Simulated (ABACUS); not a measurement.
# Run report: NiI2, band-structure run (part 1 of 2)

- system: NiI2 (R-3m, 3 atoms in the cell)
- method: Kohn-Sham DFT of a periodic cell, LDA, PseudoDojo NC SR 0.4.1 LDA stringent, spin-polarised (ABACUS 3.10.1)

The structure derives from an entry of the Crystallography Open Database. It belongs to a series of runs on one base structure; here: bands on the converged density.

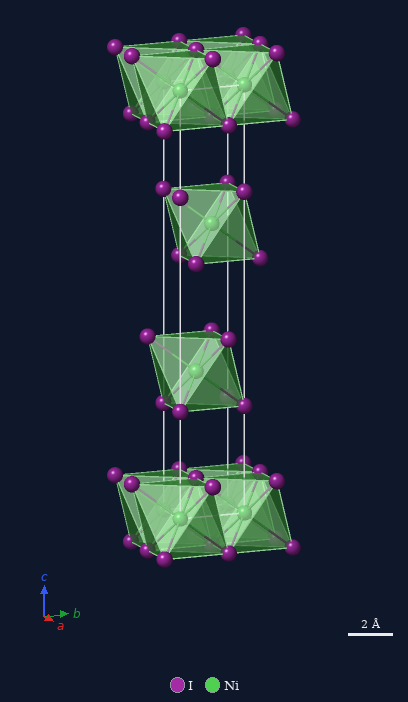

Fig. 1: The structure as given in the input (polyhedral view of the cell 3 times as large as that of the calculation, set on its symmetry axes, seen slightly off an axis; polyhedra are completed across the faces of the cell). An atom can appear more than once, as a periodic image.

Input:
```
INPUT_PARAMETERS
suffix              NiI2
calculation         nscf
basis_type          pw
pseudo_dir          ./
symmetry            -1
dft_functional      pz
ecutwfc             105.0
pseudo_rcut         7
nspin               2
nbands              39
ks_solver           dav
smearing_method     fd
smearing_sigma      0.00367493
scf_thr             1e-08
scf_nmax            100
mixing_type         broyden
mixing_beta         0.4
init_chg            file
pw_diag_thr         1e-07
out_band            1
kpar                4
```

File STRU:
```
ATOMIC_SPECIES
I 126.9045 I.upf
Ni 58.6934 Ni.upf

LATTICE_CONSTANT
1.8897261246

LATTICE_VECTORS
1.9460000000 1.1235236238 6.5446666667
-1.9460000000 1.1235236238 6.5446666667
0.0000000000 -2.2470472477 6.5446666667

ATOMIC_POSITIONS
Direct

I
0.0
2
0.7500000000 0.7500000000 0.7500000000 1 1 1 mag 0
0.2500000000 0.2500000000 0.2500000000 1 1 1 mag 0

Ni
0.0
1
0.0000000000 0.0000000000 0.0000000000 1 1 1 mag 1
```

File KPT:
```
K_POINTS
13
Line
0.00000000 0.00000000 0.00000000 10 // G
0.50000000 0.00000000 0.00000000 10 // L
0.50000000 0.18631375 -0.18631375 1 // B1
0.81368625 0.50000000 0.18631375 10 // B
0.50000000 0.50000000 0.50000000 10 // Z
0.00000000 0.00000000 0.00000000 10 // G
0.34315688 0.00000000 -0.34315688 1 // X
0.65684312 0.34315688 0.00000000 10 // Q
0.50000000 0.50000000 0.00000000 10 // F
0.65684312 0.65684312 0.18631375 10 // P1
0.50000000 0.50000000 0.50000000 1 // Z
0.50000000 0.00000000 0.00000000 10 // L
0.81368625 0.34315688 0.34315688 1 // P
```

Launch command:
```bash
OMP_NUM_THREADS=1 mpirun -np 4 abacus > log
```

Output:
```
ABACUS v3.10.1

               Atomic-orbital Based Ab-initio Computation at UStc

 ------------------------------------------------------------------------------------

 READING GENERAL INFORMATION
                           global_out_dir = OUT.NiI2/
                           global_in_card = INPUT
                               pseudo_dir = ./
                              orbital_dir =
                                    DSIZE = 4
                                    GSIZE = 1

 READING UNITCELL INFORMATION
                                    ntype = 2
                  lattice constant (Bohr) = 1.88973
              lattice constant (Angstrom) = 1

 READING ATOM TYPE 1
                               atom label = I
                      L=0, number of zeta = 1
                      L=1, number of zeta = 1
                      L=2, number of zeta = 1
             number of atom for this type = 2
               magnetization of element 1 = 0

 READING ATOM TYPE 2
                               atom label = Ni
                      L=0, number of zeta = 1
                      L=1, number of zeta = 1
                      L=2, number of zeta = 1
             number of atom for this type = 1
               magnetization of element 2 = 1

                        TOTAL ATOM NUMBER = 3
DIRECT COORDINATES
    atom                   x                   y                   z     mag                  vx                  vy                  vz
taud_I1            0.7500000000        0.7500000000        0.7500000000  0.0000        0.0000000000        0.0000000000        0.0000000000
taud_I2            0.2500000000        0.2500000000        0.2500000000  0.0000        0.0000000000        0.0000000000        0.0000000000
taud_Ni1            0.0000000000        0.0000000000        0.0000000000  1.0000        0.0000000000        0.0000000000        0.0000000000

                          Volume (Bohr^3) = 579.376
                             Volume (A^3) = 85.8545

 Lattice vectors: (Cartesian coordinate: in unit of a_0)
               +1.946            +1.12352            +6.54467
               -1.946            +1.12352            +6.54467
                   +0            -2.24705            +6.54467
 Reciprocal vectors: (Cartesian coordinate: in unit of 2 pi/a_0)
            +0.256937           +0.148343          +0.0509321
            -0.256937           +0.148343          +0.0509321
                   +0           -0.296686          +0.0509321
 The esolver type has been set to : ksdft_pw

                PAO radial cut off (Bohr) = 7

 Read in pseudopotential file is I.upf
                     pseudopotential type = NC
          exchange-correlation functional = SLA PW NOGXNOGC
                 nonlocal core correction = 1
                        valence electrons = 17
                                     lmax = 2
                           number of zeta = 3
                     number of projectors = 6
                           L of projector = 0
                           L of projector = 0
                           L of projector = 1
                           L of projector = 1
                           L of projector = 2
                           L of projector = 2
 XC functional updated to : pz
          exchange-correlation functional = PZ
                PAO radial cut off (Bohr) = 7

 Read in pseudopotential file is Ni.upf
                     pseudopotential type = NC
          exchange-correlation functional = SLA PW NOGXNOGC
                 nonlocal core correction = 1
                        valence electrons = 18
                                     lmax = 2
                           number of zeta = 4
                     number of projectors = 6
                           L of projector = 0
                           L of projector = 0
                           L of projector = 1
                           L of projector = 1
                           L of projector = 2
                           L of projector = 2
 XC functional updated to : pz
          exchange-correlation functional = PZ
     initial pseudo atomic orbital number = 28
 The readin total magnetization is 1

 SETUP THE ELECTRONS NUMBER
             electron number of element I = 17
       total electron number of element I = 34
            electron number of element Ni = 18
      total electron number of element Ni = 18
            AUTOSET number of electrons:  = 52
                           occupied bands = 26
                                   NBANDS = 39
                                   NLOCAL = 27

%%%%%%%%%%%%%%%%%%%%%%%%%%%%%%%%%%%%%%%%%%%%%%%%%%%%%%%%%%%%%%%%%%%%%%%%%%%%%%%%%%%%%%%%%%%%%%%%%%%%%%%%%%
 Warning: the number of valence electrons in pseudopotential > 7 for I: [Kr] 4d10 5s2 5p5
 Warning: the number of valence electrons in pseudopotential > 10 for Ni: [Ar] 3d8 4s2
 Pseudopotentials with additional electrons can yield (more) accurate outcomes, but may be less efficient.
 If you're confident that your chosen pseudopotential is appropriate, you can safely ignore this warning.
%%%%%%%%%%%%%%%%%%%%%%%%%%%%%%%%%%%%%%%%%%%%%%%%%%%%%%%%%%%%%%%%%%%%%%%%%%%%%%%%%%%%%%%%%%%%%%%%%%%%%%%%%%

 SETUP THE PLANE WAVE BASIS
 energy cutoff for charge/potential (unit:Ry) = 420
            fft grid for charge/potential = [ 90, 90, 90 ]
                        fft grid division = [ 1, 1, 1 ]
        big fft grid for charge/potential = [ 90, 90, 90 ]
                                     nbxx = 729000
                                     nrxx = 729000

 SETUP PLANE WAVES FOR CHARGE/POTENTIAL
                    number of plane waves = 84153
                         number of sticks = 3079

 PARALLEL PW FOR CHARGE/POTENTIAL
     PROC   COLUMNS(POT)             PW
        1           3079          84153
 --------------- sum -------------------
        1           3079          84153
                            number of |g| = 5883
                                  max |g| = 37.9871
                                  min |g| = 0

----------- Double Check Mixing Parameters Begin ------------
mixing_type: broyden
mixing_beta: 0.4
mixing_gg0: 1
mixing_gg0_min: 0.1
mixing_beta_mag: 1.6
mixing_gg0_mag: 0
mixing_ndim: 8
----------- Double Check Mixing Parameters End ------------

 SETUP K-POINTS
                                    nspin = 2
                                   nkstot = 94
K-POINTS DIRECT COORDINATES
 KPOINTS    DIRECT_X    DIRECT_Y    DIRECT_Z  WEIGHT
       1  0.00000000  0.00000000  0.00000000  1.0000
       2  0.05000000  0.00000000  0.00000000  1.0000
       3  0.10000000  0.00000000  0.00000000  1.0000
       4  0.15000000  0.00000000  0.00000000  1.0000
       5  0.20000000  0.00000000  0.00000000  1.0000
       6  0.25000000  0.00000000  0.00000000  1.0000
       7  0.30000000  0.00000000  0.00000000  1.0000
       8  0.35000000  0.00000000  0.00000000  1.0000
       9  0.40000000  0.00000000  0.00000000  1.0000
      10  0.45000000  0.00000000  0.00000000  1.0000
      11  0.50000000  0.00000000  0.00000000  1.0000
      12  0.50000000  0.01863137 -0.01863137  1.0000
      13  0.50000000  0.03726275 -0.03726275  1.0000
      14  0.50000000  0.05589412 -0.05589412  1.0000
      15  0.50000000  0.07452550 -0.07452550  1.0000
      16  0.50000000  0.09315688 -0.09315688  1.0000
      17  0.50000000  0.11178825 -0.11178825  1.0000
      18  0.50000000  0.13041962 -0.13041962  1.0000
      19  0.50000000  0.14905100 -0.14905100  1.0000
      20  0.50000000  0.16768237 -0.16768237  1.0000
      21  0.50000000  0.18631375 -0.18631375  1.0000
      22  0.81368625  0.50000000  0.18631375  1.0000
      23  0.78231763  0.50000000  0.21768237  1.0000
      24  0.75094900  0.50000000  0.24905100  1.0000
      25  0.71958038  0.50000000  0.28041963  1.0000
      26  0.68821175  0.50000000  0.31178825  1.0000
      27  0.65684312  0.50000000  0.34315687  1.0000
      28  0.62547450  0.50000000  0.37452550  1.0000
      29  0.59410588  0.50000000  0.40589412  1.0000
      30  0.56273725  0.50000000  0.43726275  1.0000
[... 64 further k points ...]

           k-point number in this process = 24
       minimum distributed K point number = 23
                             nks(nspin=2) = 48
                          nkstot(nspin=2) = 188

[... K-POINTS CARTESIAN COORDINATES: 48 rows ...]

[... K-POINTS DIRECT COORDINATES: 48 rows ...]

 SETUP PLANE WAVES FOR WAVE FUNCTIONS
     energy cutoff for wavefunc (unit:Ry) = 105
              fft grid for wave functions = [ 90, 90, 90 ]
                    number of plane waves = 12469
                         number of sticks = 863

 PARALLEL PW FOR WAVE FUNCTIONS
     PROC   COLUMNS(POT)             PW
        1            863          12469
 --------------- sum -------------------
        1            863          12469

 SETUP NONLOCAL PSEUDOPOTENTIALS IN PLANE WAVE BASIS
 I non-local projectors:
 projector 1 L=0
 projector 2 L=0
 projector 3 L=1
 projector 4 L=1
 projector 5 L=2
 projector 6 L=2
 Ni non-local projectors:
 projector 1 L=0
 projector 2 L=0
 projector 3 L=1
 projector 4 L=1
 projector 5 L=2
 projector 6 L=2
      TOTAL NUMBER OF NONLOCAL PROJECTORS = 54

 Init Non-Local PseudoPotential table :
 Init Non-Local-Pseudopotential done.

                                     npwx = 10546

 Make real space PAO into reciprocal space.
       max mesh points in Pseudopotential = 701
     dq(describe PAO in reciprocal space) = 0.01
                                    max q = 1234

 number of pseudo atomic orbitals for I is 3
WARNING: norm of atomic wavefunction # 2 of atomic type I is 0.999992, renormalized
WARNING: norm of atomic wavefunction # 3 of atomic type I is 0.999459, renormalized

 number of pseudo atomic orbitals for Ni is 4
WARNING: norm of atomic wavefunction # 3 of atomic type Ni is 0.999993, renormalized
WARNING: norm of atomic wavefunction # 4 of atomic type Ni is 0.997998, renormalized

 -------------------------------------------
 NONSELF-CONSISTENT
 -------------------------------------------

                                 init_chg = file
 try to read charge from file
 Read in the charge density: OUT.NiI2//NiI2-CHARGE-DENSITY.restart

 PW ALGORITHM --------------- ION=   1  ELEC=   1--------------------------------

 k(1/188) Iter steps (avg)=20 threshold=1e-07
 k(2/188) Iter steps (avg)=15 threshold=1e-07
 k(3/188) Iter steps (avg)=21 threshold=1e-07
 k(4/188) Iter steps (avg)=19 threshold=1e-07
 k(5/188) Iter steps (avg)=26 threshold=1e-07

 k(6/188) Iter steps (avg)=21 threshold=1e-07

 k(7/188) Iter steps (avg)=15 threshold=1e-07
 k(8/188) Iter steps (avg)=14 threshold=1e-07
 k(9/188) Iter steps (avg)=15 threshold=1e-07
 k(10/188) Iter steps (avg)=22 threshold=1e-07

 k(11/188) Iter steps (avg)=19 threshold=1e-07
 k(12/188) Iter steps (avg)=18 threshold=1e-07
 k(13/188) Iter steps (avg)=17 threshold=1e-07
 k(14/188) Iter steps (avg)=17 threshold=1e-07

 k(15/188) Iter steps (avg)=17 threshold=1e-07
 k(16/188) Iter steps (avg)=15 threshold=1e-07
 k(17/188) Iter steps (avg)=13 threshold=1e-07
 k(18/188) Iter steps (avg)=12 threshold=1e-07
 k(19/188) Iter steps (avg)=13 threshold=1e-07
 k(20/188) Iter steps (avg)=13 threshold=1e-07
```
